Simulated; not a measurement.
# C₆H₁₄Mg: single points with varied inputs

How do the results and run time of C₆H₁₄Mg respond when the settings are drawn wide?

Program: an electronic-structure code, Gaussian basis. Level of theory: the settings change from run to run. These are calculated values, not measurements.

### 1 The molecule

The structure was relaxed beforehand with PBE0-D4 in a triple-zeta def2 set.

SMILES `C[CH](C)[Mg][CH](C)C`, 21 atoms, charge 0, spin multiplicity 1.

Atoms are counted from 1 here; the program's logs count them from 0.

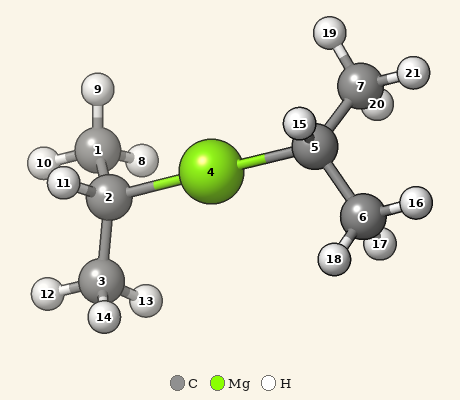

The structure; carbon grey, magnesium green, hydrogen white; atoms are numbered from 1 in the order of the file.

### 2 SVWN5/aug-pcseg-2

This run has multiplicity 3, a grid of angular degree 11.

in.yaml reads:

```yaml
crystal:
  periodic: [false, false, false]
  atoms:
    - {symbol: C, position_ang: [2.070951, -2.075940, -0.541385]}
    - {symbol: C, position_ang: [1.492286, -0.887155, -1.306393]}
    - {symbol: C, position_ang: [0.734181, -1.370621, -2.541277]}
    - {symbol: Mg, position_ang: [0.326322, 0.389329, -0.077424]}
    - {symbol: C, position_ang: [-0.867430, 1.633891, 1.157596]}
    - {symbol: C, position_ang: [-2.267536, 1.859582, 0.590059]}
    - {symbol: C, position_ang: [-0.954620, 1.128280, 2.596367]}
    - {symbol: H, position_ang: [1.285775, -2.725196, -0.136621]}
    - {symbol: H, position_ang: [2.699297, -1.770510, 0.301606]}
    - {symbol: H, position_ang: [2.692876, -2.713900, -1.187985]}
    - {symbol: H, position_ang: [2.338326, -0.278235, -1.657160]}
    - {symbol: H, position_ang: [1.361160, -2.011120, -3.180435]}
    - {symbol: H, position_ang: [-0.143575, -1.971097, -2.275123]}
    - {symbol: H, position_ang: [0.379414, -0.546551, -3.168808]}
    - {symbol: H, position_ang: [-0.360980, 2.609868, 1.181898]}
    - {symbol: H, position_ang: [-2.864772, 2.527137, 1.230022]}
    - {symbol: H, position_ang: [-2.834383, 0.924485, 0.511691]}
    - {symbol: H, position_ang: [-2.251436, 2.308285, -0.408518]}
    - {symbol: H, position_ang: [0.026942, 1.038997, 3.073126]}
    - {symbol: H, position_ang: [-1.430720, 0.142625, 2.656945]}
    - {symbol: H, position_ang: [-1.556579, 1.798644, 3.228918]}
basis:
  gaussian: {orbitals: aug-pcseg-2, final_grid: {core_spheres: 5, valence_spheres: 4, degree: 11}}
magnetization: {spin_polarized: true, initial_magnetization: 2}
hamiltonian: {xc: {name: SVWN5}}
output: {forces: true}
```

Launch:

```sh
dft run in.yaml --threads 2 --pin off --events-out ev --progress --plain --max-ram 31744MiB --backend cuda --devices 0, --max-vram 18GiB
```

What it wrote, cut to the lines that bear on the results:

```text
Functional definition: SVWN5
  name "SVWN5"
  cite "Dirac, Proc. Camb. Phil. Soc. 26, 376 (1930) doi:10.1017/S0305004100016108"
  cite "Slater, Phys. Rev. 81, 385 (1951) doi:10.1103/PhysRev.81.385"
  cite "Vosko, Wilk & Nusair, Can. J. Phys. 58, 1200 (1980) doi:10.1139/p80-159"
[...]
2348 factors; their error is unknown
[...]
mean field -11806.89118349 eV, -433.8952479950 hartree, gradient 5.0e-5 eV, S^2 2.002272; 8 other end points of the search recorded, 0 dependent functions left out
[...]
reference -11806.89131422 eV, -433.8952527993 hartree; 32, 30 occupied and 594, 596 virtual orbitals, 2348 factors
Total energy: -11806.89131422 eV, -433.8952527993 hartree
Atom 0 at     2.070951    -2.075940    -0.541385 Å, force    -0.754855     0.960793     0.197174 eV/Å
Atom 1 at     1.492286    -0.887155    -1.306393 Å, force     1.256983    -2.725304    -1.819044 eV/Å
Atom 2 at     0.734181    -1.370621    -2.541277 Å, force    -0.169817     0.687388     1.024726 eV/Å
Atom 3 at     0.326322     0.389329    -0.077424 Å, force    -0.127995    -0.151020     0.031910 eV/Å
Atom 4 at    -0.867430     1.633891     1.157596 Å, force    -2.490448     1.283165     2.113418 eV/Å
Atom 5 at    -2.267536     1.859582     0.590059 Å, force     1.020640    -0.648435    -0.261341 eV/Å
Atom 6 at    -0.954620     1.128280     2.596367 Å, force     0.489411    -0.313749    -1.102001 eV/Å
Atom 7 at     1.285775    -2.725196    -0.136621 Å, force    -0.229186    -0.177291     0.049445 eV/Å
Atom 8 at     2.699297    -1.770510     0.301606 Å, force     0.168019     0.125337     0.215529 eV/Å
Atom 9 at     2.692876    -2.713900    -1.187985 Å, force     0.178885     0.023113    -0.292165 eV/Å
Atom 10 at     2.338326    -0.278235    -1.657160 Å, force     0.037401     0.688254     0.225155 eV/Å
Atom 11 at     1.361160    -2.011120    -3.180435 Å, force     0.337360    -0.060407    -0.056493 eV/Å
Atom 12 at    -0.143575    -1.971097    -2.275123 Å, force    -0.216027    -0.197226     0.083623 eV/Å
Atom 13 at     0.379414    -0.546551    -3.168808 Å, force    -0.077782     0.248660    -0.147336 eV/Å
Atom 14 at    -0.360980     2.609868     1.181898 Å, force     0.612368     0.072522    -0.381467 eV/Å
Atom 15 at    -2.864772     2.527137     1.230022 Å, force     0.048665     0.243074     0.237824 eV/Å
Atom 16 at    -2.834383     0.924485     0.511691 Å, force    -0.140208    -0.255549     0.039801 eV/Å
Atom 17 at    -2.251436     2.308285    -0.408518 Å, force     0.048399     0.127951    -0.267380 eV/Å
Atom 18 at     0.026942     1.038997     3.073126 Å, force     0.282973    -0.008586     0.098145 eV/Å
Atom 19 at    -1.430720     0.142625     2.656945 Å, force    -0.168309    -0.253227     0.009287 eV/Å
Atom 20 at    -1.556579     1.798644     3.228918 Å, force    -0.106476     0.330538     0.001191 eV/Å
Dipole moment:     0.003840     0.004998    -0.001433 e Å
```

Run time: 16 s. Hardware: 1 × H100 (card shared with other runs) with 2 threads of AMD EPYC 7R13, shared host; peak host memory 1.3 GiB.

Largest force 3.509 eV/Å, dipole 0.03 D, ⟨S²⟩ 2.002.

### 3 CCSD(T)/def2-TZVP

Set apart from the defaults: 2 DIIS vectors.

Edit in.yaml of step 2 so:

```diff
@@ -25,5 +25,4 @@
 basis:
-  gaussian: {orbitals: aug-pcseg-2, final_grid: {core_spheres: 5, valence_spheres: 4, degree: 11}}
-magnetization: {spin_polarized: true, initial_magnetization: 2}
-hamiltonian: {xc: {name: SVWN5}}
-output: {forces: true}
+  gaussian: {orbitals: def2-TZVP}
+hamiltonian: {xc: {name: HF}}
+correlation: {method: ccsd_t, diis_vectors: 2}
```

The command is unchanged.

What it wrote, cut to the lines that bear on the results:

```text
Functional definition: HF
  name "HF"
  cite "Fock, Z. Phys. 61, 126 (1930) doi:10.1007/BF01340294"
  parent pbe
[...]
2164 factors; integrals over basis functions are off by at most 1.2e-3 eV
[...]
mean field -11837.00615418 eV, -435.0019527552 hartree, gradient 1.4e-6 eV, S^2 0.000000; 0 other end points of the search recorded, 0 dependent functions left out
7 core orbitals not correlated: weight in the atoms' cores, before any rotation towards them, 1.000 or more for the frozen orbitals, at most 0.000 for the correlated occupied ones
reference -11837.00615418 eV, -435.0019527552 hartree; 24, 24 occupied and 271, 271 virtual orbitals, 2164 factors
second order -33.63658278 eV of doubles, -0.00000000 eV of singles
cycle   1  -35.00558862 eV  change    -1.4e0 eV  update   1.1e-1
[...]
cycle  11  -35.90839839 eV  change    2.4e-5 eV  update   1.9e-5
perturbative correction -1.26669749 eV, -0.0465502741 hartree
Total energy: -11874.18125006 eV, -436.3681123307 hartree
```

It took 13 s on 1 × H100 (card shared with other runs) with 2 threads of AMD EPYC 7R13, shared host; peak host memory 0.85 GiB.

T1 0.010.

### 4 PBE-QIDH/6-31G*

Options: the search for lower states set to full.

Edit in.yaml of step 3 so:

```diff
@@ -25,4 +25,4 @@
 basis:
-  gaussian: {orbitals: def2-TZVP}
-hamiltonian: {xc: {name: HF}}
-correlation: {method: ccsd_t, diis_vectors: 2}
+  gaussian: {orbitals: "6-31G*"}
+hamiltonian: {xc: {name: PBE-QIDH}}
+scf: {lower_state_search: full}
```

Launch:

```sh
dft run in.yaml --threads 2 --pin off --events-out ev --progress --plain --max-ram 31744MiB --backend cpu
```

What it wrote, cut to the lines that bear on the results:

```text
Functional definition: PBE-QIDH
  name "PBE-QIDH"
  cite "Brémond, Sancho-García, Pérez-Jiménez & Adamo, J. Chem. Phys. 141, 031101 (2014) doi:10.1063/1.4890314"
  cite "Perdew, Burke & Ernzerhof, Phys. Rev. Lett. 77, 3865 (1996) doi:10.1103/PhysRevLett.77.3865"
[...]
1449 factors; integrals over basis functions are off by at most 5.7e-4 eV
[...]
mean field -11868.31671620 eV, -436.1525946865 hartree, gradient 1.9e-6 eV, S^2 0.000000; 0 other end points of the search recorded, 0 dependent functions left out
7 core orbitals not correlated: weight in the atoms' cores, before any rotation towards them, 1.000 or more for the frozen orbitals, at most 0.000 for the correlated occupied ones
reference -11868.31673146 eV, -436.1525952472 hartree; 24, 24 occupied and 106, 106 virtual orbitals, 1449 factors
second order -25.70424535 eV of doubles, -0.00000000 eV of singles
Total energy: -11876.88481325 eV, -436.4674664451 hartree
```

Run time: 5.5 s. Hardware: 2 threads of AMD EPYC 7R13, shared host; peak memory 0.35 GiB.

### 5 RPA/x2c-TZVPPall

Set apart from the defaults: finite nuclei, correlated electrons set to all.

Edit in.yaml of step 4 so:

```diff
@@ -25,4 +25,4 @@
 basis:
-  gaussian: {orbitals: "6-31G*"}
-hamiltonian: {xc: {name: PBE-QIDH}}
-scf: {lower_state_search: full}
+  gaussian: {orbitals: x2c-TZVPPall, nuclear_model: gaussian}
+hamiltonian: {xc: {name: HF}}
+correlation: {method: rpa, electrons: all}
```

Launch:

```sh
dft run in.yaml --threads 2 --pin off --events-out ev --progress --plain --max-ram 31744MiB --backend cuda --devices 0, --max-vram 18GiB
```

What it wrote:

```text
Functional definition: HF
  name "HF"
  cite "Fock, Z. Phys. 61, 126 (1930) doi:10.1007/BF01340294"
  parent pbe
  exchange = exact_x
  correlation = 0
2472 factors; integrals over basis functions are off by at most 1.1e-3 eV
mean field evaluation 1: about -11840.6584 eV, gradient 5.1e1 eV
mean field evaluation 2: about -11840.8974 eV, gradient 5.1e1 eV
mean field evaluation 4: about -11847.7373 eV, gradient 5.2e0 eV
mean field evaluation 8: about -11847.8429 eV, gradient 2.9e-1 eV
mean field -11847.84336506 eV, -435.4002129094 hartree, gradient 2.2e-6 eV, S^2 0.000000; 0 other end points of the search recorded, 0 dependent functions left out
reference -11847.84336506 eV, -435.4002129094 hartree; 31, 31 occupied and 383, 383 virtual orbitals, 2472 factors
Total energy: -11896.07676619 eV, -437.1727577071 hartree
Relativity: scalar
```

Wall time 3.4 s (1 × H100 (card shared with other runs) with 2 threads of AMD EPYC 7R13, shared host); peak host memory 1.9 GiB.

[end of part 1 of 2]
